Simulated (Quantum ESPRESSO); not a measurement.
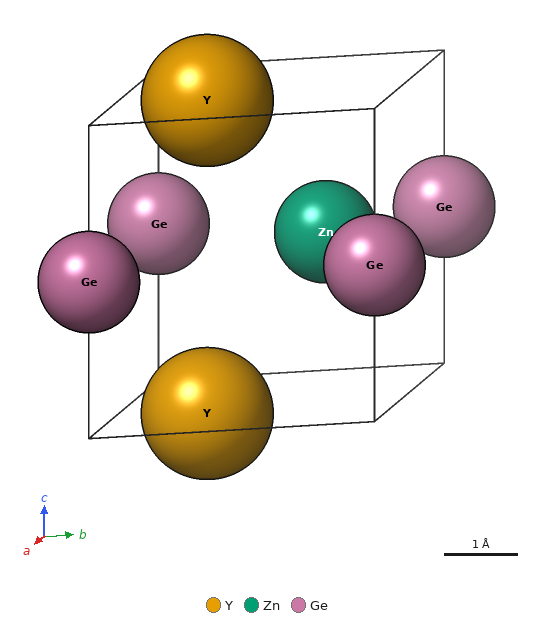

**Figure 1.** The input geometry (spheres-only view of the cell of the calculation, seen slightly off an axis). An atom can appear more than once, as a periodic image.

Run report: YZnGe, fields calculation (part 1 of 3)

- system: YZnGe (P-6m2, 3 atoms in the cell)
- method: Kohn-Sham DFT of a periodic cell, PBE, GBRV 1.5 PBE, no spin polarisation (Quantum ESPRESSO 7.5)

The structure was made by swapping elements on the sites of another compound; it need not be a known phase.

**Input file**
```
&CONTROL
  calculation = 'scf'
  prefix = 'pwscf'
  outdir = './tmp'
  pseudo_dir = './pseudo'
  tprnfor = .true.
  tstress = .true.
  disk_io = 'low'
  verbosity = 'high'
/
&SYSTEM
  ibrav = 0
  nat = 3
  ntyp = 3
  ecutwfc = 45
  ecutrho = 360
  nbnd = 31
  occupations = 'smearing'
  smearing = 'fd'
  degauss = 0.01469973
/
&ELECTRONS
  conv_thr = 6d-10
  electron_maxstep = 120
  mixing_beta = 0.5
  mixing_mode = 'local-TF'
/
ATOMIC_SPECIES
Y     88.9058 y_pbe_v1.4.uspp.F.UPF
Zn    65.3800 zn_pbe_v1.uspp.F.UPF
Ge    72.6300 ge_pbe_v1.4.uspp.F.UPF
CELL_PARAMETERS angstrom
   4.1046932500    0.0000000000    0.0000000000
  -2.0523466200    3.5547686300    0.0000000000
   0.0000000000    0.0000000000    4.4050229700
ATOMIC_POSITIONS crystal
Y      0.6666666700    0.3333333300    0.0000000000
Zn     0.3333333300    0.6666666700    0.5000000000
Ge     0.0000000000    0.0000000000    0.5000000000
K_POINTS automatic
8 8 6 0 0 0
```

**File pp_density.in**
```
&INPUTPP
  prefix = 'pwscf'
  outdir = './tmp'
  filplot = 'density.dat'
  plot_num = 0
/
&PLOT
  nfile = 1
  filepp(1) = 'density.dat'
  iflag = 3
  output_format = 6
  fileout = 'density.cube'
/
```

**File pp_potential.in**
```
&INPUTPP
  prefix = 'pwscf'
  outdir = './tmp'
  filplot = 'potential.dat'
  plot_num = 11
/
&PLOT
  nfile = 1
  filepp(1) = 'potential.dat'
  iflag = 3
  output_format = 6
  fileout = 'potential.cube'
/
```

**File pp_potential_ks.in**
```
&INPUTPP
  prefix = 'pwscf'
  outdir = './tmp'
  filplot = 'potential_ks.dat'
  plot_num = 1
/
&PLOT
  nfile = 1
  filepp(1) = 'potential_ks.dat'
  iflag = 3
  output_format = 6
  fileout = 'potential_ks.cube'
/
```

Machine: 1 thread of Intel Xeon (Sapphire Rapids), 16 GiB of memory available, shared host.

Command:
```bash
OMP_NUM_THREADS=1 pw.x -in pw.in > pw.out
OMP_NUM_THREADS=1 pp.x -in pp_density.in > pp_density.out
OMP_NUM_THREADS=1 pp.x -in pp_potential.in > pp_potential.out
OMP_NUM_THREADS=1 pp.x -in pp_potential_ks.in > pp_potential_ks.out
```

**Output**
```
This program is part of the open-source Quantum ESPRESSO suite
     for quantum simulation of materials; please cite
         "P. Giannozzi et al., J. Phys.:Condens. Matter 21 395502 (2009);
         "P. Giannozzi et al., J. Phys.:Condens. Matter 29 465901 (2017);
         "P. Giannozzi et al., J. Chem. Phys. 152 154105 (2020);
          URL
     in publications or presentations arising from this work. More details at

     Message from routine setup:
     using ibrav=0 with symmetry is DISCOURAGED, use correct ibrav instead

     G-vector sticks info
     --------------------
     sticks:   dense  smooth     PW     G-vecs:    dense   smooth      PW
     Sum        1495     745    223                50121    17723    2869

     Using Slab Decomposition

     bravais-lattice index     =            0
     lattice parameter (alat)  =       7.7567  a.u.
     unit-cell volume          =     433.7473 (a.u.)^3
     number of atoms/cell      =            3
     number of atomic types    =            3
     number of electrons       =        45.00
     number of Kohn-Sham states=           31
     kinetic-energy cutoff     =      45.0000  Ry
     charge density cutoff     =     360.0000  Ry
     scf convergence threshold =      6.0E-10
     mixing beta               =       0.5000
     number of iterations used =            8  local-TF  mixing
     Exchange-correlation=  SLA  PW   PBX  PBC
                           (   1   4   3   4   0   0   0)

     celldm(1)=   7.756746  celldm(2)=   0.000000  celldm(3)=   0.000000
     celldm(4)=   0.000000  celldm(5)=   0.000000  celldm(6)=   0.000000

     crystal axes: (cart. coord. in units of alat)
               a(1) = (   1.000000   0.000000   0.000000 )
               a(2) = (  -0.500000   0.866025   0.000000 )
               a(3) = (   0.000000   0.000000   1.073167 )

     reciprocal axes: (cart. coord. in units 2 pi/alat)
               b(1) = (  1.000000  0.577350 -0.000000 )
               b(2) = (  0.000000  1.154701  0.000000 )
               b(3) = (  0.000000 -0.000000  0.931821 )

     PseudoPot. # 1 for Y  read from file:
     y_pbe_v1.4.uspp.F.UPF
     Pseudo is Ultrasoft + core correction, Zval = 11.0
     Generated by new atomic code, or converted to UPF format
     Using radial grid of  885 points,  6 beta functions with:
                l(1) =   0
                l(2) =   0
                l(3) =   1
                l(4) =   1
                l(5) =   2
                l(6) =   2
     Q(r) pseudized with  8 coefficients,  rinner =    1.200   1.200   1.200
                                                       1.200   1.200

     PseudoPot. # 2 for Zn read from file:
     zn_pbe_v1.uspp.F.UPF
     Pseudo is Ultrasoft, Zval = 20.0
     Generated by new atomic code, or converted to UPF format
     Using radial grid of  943 points,  6 beta functions with:
                l(1) =   0
                l(2) =   0
                l(3) =   1
                l(4) =   1
                l(5) =   2
                l(6) =   2
     Q(r) pseudized with  8 coefficients,  rinner =    1.100   1.100   1.100
                                                       1.100   1.100

     PseudoPot. # 3 for Ge read from file:
     ge_pbe_v1.4.uspp.F.UPF
     Pseudo is Ultrasoft + core correction, Zval = 14.0
     Generated by new atomic code, or converted to UPF format
     Using radial grid of  873 points,  6 beta functions with:
                l(1) =   0
                l(2) =   0
                l(3) =   1
                l(4) =   1
                l(5) =   2
                l(6) =   2
     Q(r) pseudized with  8 coefficients,  rinner =    1.400   1.400   1.400
                                                       1.400   1.400

     atomic species   valence    mass     pseudopotential
     Y                11.00    88.90580     Y ( 1.00)
     Zn               20.00    65.38000     Zn( 1.00)
     Ge               14.00    72.63000     Ge( 1.00)

     12 Sym. Ops. (no inversion) found

                                    s                        frac. trans.

      isym =  1     identity

 cryst.   s( 1) = (     1          0          0      )
                  (     0          1          0      )
                  (     0          0          1      )

 cart.    s( 1) = (  1.0000000  0.0000000  0.0000000 )
                  (  0.0000000  1.0000000  0.0000000 )
                  (  0.0000000  0.0000000  1.0000000 )

      isym =  2     180 deg rotation - cart. axis [0,1,0]

 cryst.   s( 2) = (    -1          0          0      )
                  (     1          1          0      )
                  (     0          0         -1      )

 cart.    s( 2) = ( -1.0000000  0.0000000  0.0000000 )
                  (  0.0000000  1.0000000  0.0000000 )
                  (  0.0000000  0.0000000 -1.0000000 )

      isym =  3     120 deg rotation - cryst. axis [0,0,1]

 cryst.   s( 3) = (     0          1          0      )
                  (    -1         -1          0      )
                  (     0          0          1      )

 cart.    s( 3) = ( -0.5000000 -0.8660254  0.0000000 )
                  (  0.8660254 -0.5000000  0.0000000 )
                  (  0.0000000  0.0000000  1.0000000 )

      isym =  4     120 deg rotation - cryst. axis [0,0,-1]

 cryst.   s( 4) = (    -1         -1          0      )
                  (     1          0          0      )
                  (     0          0          1      )

 cart.    s( 4) = ( -0.5000000  0.8660254  0.0000000 )
                  ( -0.8660254 -0.5000000  0.0000000 )
                  (  0.0000000  0.0000000  1.0000000 )

      isym =  5     180 deg rotation - cryst. axis [1,-1,0]

 cryst.   s( 5) = (     0         -1          0      )
                  (    -1          0          0      )
                  (     0          0         -1      )

 cart.    s( 5) = (  0.5000000 -0.8660254  0.0000000 )
                  ( -0.8660254 -0.5000000  0.0000000 )
                  (  0.0000000  0.0000000 -1.0000000 )

      isym =  6     180 deg rotation - cryst. axis [2,1,0]

 cryst.   s( 6) = (     1          1          0      )
                  (     0         -1          0      )
                  (     0          0         -1      )

 cart.    s( 6) = (  0.5000000  0.8660254  0.0000000 )
                  (  0.8660254 -0.5000000  0.0000000 )
                  (  0.0000000  0.0000000 -1.0000000 )

      isym =  7     inv. 180 deg rotation - cart. axis [0,0,1]

 cryst.   s( 7) = (     1          0          0      )
                  (     0          1          0      )
                  (     0          0         -1      )

 cart.    s( 7) = (  1.0000000  0.0000000  0.0000000 )
                  (  0.0000000  1.0000000  0.0000000 )
                  (  0.0000000  0.0000000 -1.0000000 )

      isym =  8     inv. 180 deg rotation - cart. axis [1,0,0]

 cryst.   s( 8) = (    -1          0          0      )
                  (     1          1          0      )
                  (     0          0          1      )

 cart.    s( 8) = ( -1.0000000  0.0000000  0.0000000 )
                  (  0.0000000  1.0000000  0.0000000 )
                  (  0.0000000  0.0000000  1.0000000 )

      isym =  9     inv.  60 deg rotation - cryst. axis [0,0,1]

 cryst.   s( 9) = (    -1         -1          0      )
                  (     1          0          0      )
                  (     0          0         -1      )

 cart.    s( 9) = ( -0.5000000  0.8660254  0.0000000 )
                  ( -0.8660254 -0.5000000  0.0000000 )
                  (  0.0000000  0.0000000 -1.0000000 )

      isym = 10     inv.  60 deg rotation - cryst. axis [0,0,-1]

 cryst.   s(10) = (     0          1          0      )
                  (    -1         -1          0      )
                  (     0          0         -1      )

 cart.    s(10) = ( -0.5000000 -0.8660254  0.0000000 )
                  (  0.8660254 -0.5000000  0.0000000 )
                  (  0.0000000  0.0000000 -1.0000000 )

      isym = 11     inv. 180 deg rotation - cryst. axis [0,1,0]

 cryst.   s(11) = (     1          1          0      )
                  (     0         -1          0      )
                  (     0          0          1      )

 cart.    s(11) = (  0.5000000  0.8660254  0.0000000 )
                  (  0.8660254 -0.5000000  0.0000000 )
                  (  0.0000000  0.0000000  1.0000000 )

      isym = 12     inv. 180 deg rotation - cryst. axis [1,1,0]

 cryst.   s(12) = (     0         -1          0      )
                  (    -1          0          0      )
                  (     0          0          1      )

 cart.    s(12) = (  0.5000000 -0.8660254  0.0000000 )
                  ( -0.8660254 -0.5000000  0.0000000 )
                  (  0.0000000  0.0000000  1.0000000 )

   Cartesian axes

     site n.     atom                  positions (alat units)
         1        Y      tau(   1) = (   0.5000000   0.2886751   0.0000000  )
         2        Zn     tau(   2) = (  -0.0000000   0.5773503   0.5365837  )
         3        Ge     tau(   3) = (   0.0000000   0.0000000   0.5365837  )

   Crystallographic axes

     site n.     atom                  positions (cryst. coord.)
         1        Y      tau(   1) = (  0.6666667  0.3333333  0.0000000  )
         2        Zn     tau(   2) = (  0.3333333  0.6666667  0.5000000  )
         3        Ge     tau(   3) = (  0.0000000  0.0000000  0.5000000  )

     number of k points=    40  Fermi-Dirac smearing, width (Ry)=  0.0147
                       cart. coord. in units 2pi/alat
        k(    1) = (   0.0000000   0.0000000   0.0000000), wk =   0.0052083
        k(    2) = (   0.0000000   0.0000000   0.1553035), wk =   0.0104167
        k(    3) = (   0.0000000   0.0000000   0.3106070), wk =   0.0104167
        k(    4) = (   0.0000000   0.0000000  -0.4659105), wk =   0.0052083
        k(    5) = (   0.0000000   0.1443376   0.0000000), wk =   0.0312500
        k(    6) = (   0.0000000   0.1443376   0.1553035), wk =   0.0625000
        k(    7) = (   0.0000000   0.1443376   0.3106070), wk =   0.0625000
        k(    8) = (   0.0000000   0.1443376  -0.4659105), wk =   0.0312500
        k(    9) = (   0.0000000   0.2886751   0.0000000), wk =   0.0312500
        k(   10) = (   0.0000000   0.2886751   0.1553035), wk =   0.0625000
        k(   11) = (   0.0000000   0.2886751   0.3106070), wk =   0.0625000
        k(   12) = (   0.0000000   0.2886751  -0.4659105), wk =   0.0312500
        k(   13) = (   0.0000000   0.4330127   0.0000000), wk =   0.0312500
        k(   14) = (   0.0000000   0.4330127   0.1553035), wk =   0.0625000
        k(   15) = (   0.0000000   0.4330127   0.3106070), wk =   0.0625000
        k(   16) = (   0.0000000   0.4330127  -0.4659105), wk =   0.0312500
        k(   17) = (   0.0000000  -0.5773503   0.0000000), wk =   0.0156250
        k(   18) = (   0.0000000  -0.5773503   0.1553035), wk =   0.0312500
        k(   19) = (   0.0000000  -0.5773503   0.3106070), wk =   0.0312500
        k(   20) = (   0.0000000  -0.5773503  -0.4659105), wk =   0.0156250
        k(   21) = (   0.1250000   0.2165064   0.0000000), wk =   0.0312500
        k(   22) = (   0.1250000   0.2165064   0.1553035), wk =   0.0625000
        k(   23) = (   0.1250000   0.2165064   0.3106070), wk =   0.0625000
        k(   24) = (   0.1250000   0.2165064  -0.4659105), wk =   0.0312500
        k(   25) = (   0.1250000   0.3608439   0.0000000), wk =   0.0625000
        k(   26) = (   0.1250000   0.3608439   0.1553035), wk =   0.1250000
        k(   27) = (   0.1250000   0.3608439   0.3106070), wk =   0.1250000
        k(   28) = (   0.1250000   0.3608439  -0.4659105), wk =   0.0625000
        k(   29) = (   0.1250000   0.5051815   0.0000000), wk =   0.0625000
        k(   30) = (   0.1250000   0.5051815   0.1553035), wk =   0.1250000
        k(   31) = (   0.1250000   0.5051815   0.3106070), wk =   0.1250000
        k(   32) = (   0.1250000   0.5051815  -0.4659105), wk =   0.0625000
        k(   33) = (   0.2500000   0.4330127   0.0000000), wk =   0.0312500
        k(   34) = (   0.2500000   0.4330127   0.1553035), wk =   0.0625000
        k(   35) = (   0.2500000   0.4330127   0.3106070), wk =   0.0625000
        k(   36) = (   0.2500000   0.4330127  -0.4659105), wk =   0.0312500
        k(   37) = (   0.2500000   0.5773503   0.0000000), wk =   0.0312500
        k(   38) = (   0.2500000   0.5773503   0.1553035), wk =   0.0625000
        k(   39) = (   0.2500000   0.5773503   0.3106070), wk =   0.0625000
        k(   40) = (   0.2500000   0.5773503  -0.4659105), wk =   0.0312500

                       cryst. coord.
        k(    1) = (   0.0000000   0.0000000   0.0000000), wk =   0.0052083
        k(    2) = (   0.0000000   0.0000000   0.1666667), wk =   0.0104167
        k(    3) = (   0.0000000   0.0000000   0.3333333), wk =   0.0104167
        k(    4) = (   0.0000000   0.0000000  -0.5000000), wk =   0.0052083
        k(    5) = (   0.0000000   0.1250000   0.0000000), wk =   0.0312500
        k(    6) = (   0.0000000   0.1250000   0.1666667), wk =   0.0625000
        k(    7) = (   0.0000000   0.1250000   0.3333333), wk =   0.0625000
        k(    8) = (   0.0000000   0.1250000  -0.5000000), wk =   0.0312500
        k(    9) = (   0.0000000   0.2500000   0.0000000), wk =   0.0312500
        k(   10) = (   0.0000000   0.2500000   0.1666667), wk =   0.0625000
        k(   11) = (   0.0000000   0.2500000   0.3333333), wk =   0.0625000
        k(   12) = (   0.0000000   0.2500000  -0.5000000), wk =   0.0312500
        k(   13) = (   0.0000000   0.3750000   0.0000000), wk =   0.0312500
        k(   14) = (   0.0000000   0.3750000   0.1666667), wk =   0.0625000
        k(   15) = (   0.0000000   0.3750000   0.3333333), wk =   0.0625000
        k(   16) = (   0.0000000   0.3750000  -0.5000000), wk =   0.0312500
        k(   17) = (   0.0000000  -0.5000000   0.0000000), wk =   0.0156250
        k(   18) = (   0.0000000  -0.5000000   0.1666667), wk =   0.0312500
        k(   19) = (   0.0000000  -0.5000000   0.3333333), wk =   0.0312500
        k(   20) = (   0.0000000  -0.5000000  -0.5000000), wk =   0.0156250
        k(   21) = (   0.1250000   0.1250000   0.0000000), wk =   0.0312500
        k(   22) = (   0.1250000   0.1250000   0.1666667), wk =   0.0625000
        k(   23) = (   0.1250000   0.1250000   0.3333333), wk =   0.0625000
        k(   24) = (   0.1250000   0.1250000  -0.5000000), wk =   0.0312500
        k(   25) = (   0.1250000   0.2500000   0.0000000), wk =   0.0625000
        k(   26) = (   0.1250000   0.2500000   0.1666667), wk =   0.1250000
        k(   27) = (   0.1250000   0.2500000   0.3333333), wk =   0.1250000
        k(   28) = (   0.1250000   0.2500000  -0.5000000), wk =   0.0625000
        k(   29) = (   0.1250000   0.3750000   0.0000000), wk =   0.0625000
        k(   30) = (   0.1250000   0.3750000   0.1666667), wk =   0.1250000
        k(   31) = (   0.1250000   0.3750000   0.3333333), wk =   0.1250000
        k(   32) = (   0.1250000   0.3750000  -0.5000000), wk =   0.0625000
        k(   33) = (   0.2500000   0.2500000   0.0000000), wk =   0.0312500
        k(   34) = (   0.2500000   0.2500000   0.1666667), wk =   0.0625000
        k(   35) = (   0.2500000   0.2500000   0.3333333), wk =   0.0625000
        k(   36) = (   0.2500000   0.2500000  -0.5000000), wk =   0.0312500
        k(   37) = (   0.2500000   0.3750000   0.0000000), wk =   0.0312500
        k(   38) = (   0.2500000   0.3750000   0.1666667), wk =   0.0625000
        k(   39) = (   0.2500000   0.3750000   0.3333333), wk =   0.0625000
        k(   40) = (   0.2500000   0.3750000  -0.5000000), wk =   0.0312500

     Dense  grid:    50121 G-vectors     FFT dimensions: (  48,  48,  54)

     Smooth grid:    17723 G-vectors     FFT dimensions: (  36,  36,  36)

     Initial potential from superposition of free atoms

     starting charge      44.9945, renormalised to      45.0000
     Starting wfcs are   35 randomized atomic wfcs

     Self-consistent Calculation

     iteration #  1     ecut=    45.00 Ry     beta= 0.50
     Davidson diagonalization with overlap

---- Real-time Memory Report at c_bands before calling an iterative solver
           189 MiB given to the printing process from OS
            76 MiB allocation reported by mallinfo(arena+hblkhd)
------------------
     ethr =  1.00E-02,  avg # of iterations =  3.4

     Threshold (ethr) on eigenvalues was too large:
     Diagonalizing with lowered threshold

     Davidson diagonalization with overlap

---- Real-time Memory Report at c_bands before calling an iterative solver
           237 MiB given to the printing process from OS
            88 MiB allocation reported by mallinfo(arena+hblkhd)
------------------
     ethr =  3.23E-04,  avg # of iterations =  2.5

     total energy              =    -768.15919595 Ry
     estimated scf accuracy    <       0.14223179 Ry

     iteration #  2     ecut=    45.00 Ry     beta= 0.50
     Davidson diagonalization with overlap

---- Real-time Memory Report at c_bands before calling an iterative solver
           243 MiB given to the printing process from OS
            94 MiB allocation reported by mallinfo(arena+hblkhd)
------------------
     ethr =  3.16E-04,  avg # of iterations =  2.1

     total energy              =    -768.16115707 Ry
     estimated scf accuracy    <       0.02918332 Ry

     iteration #  3     ecut=    45.00 Ry     beta= 0.50
     Davidson diagonalization with overlap

---- Real-time Memory Report at c_bands before calling an iterative solver
           245 MiB given to the printing process from OS
            94 MiB allocation reported by mallinfo(arena+hblkhd)
------------------
     ethr =  6.49E-05,  avg # of iterations =  3.7

     total energy              =    -768.16064482 Ry
     estimated scf accuracy    <       0.00550514 Ry

     iteration #  4     ecut=    45.00 Ry     beta= 0.50
     Davidson diagonalization with overlap
```

Cost: the Quantum ESPRESSO run behind this (3 atoms in its input) took 96 s on one thread of Intel Xeon Platinum 8488C (Sapphire Rapids). The machine was shared with other jobs, which can slow a run.
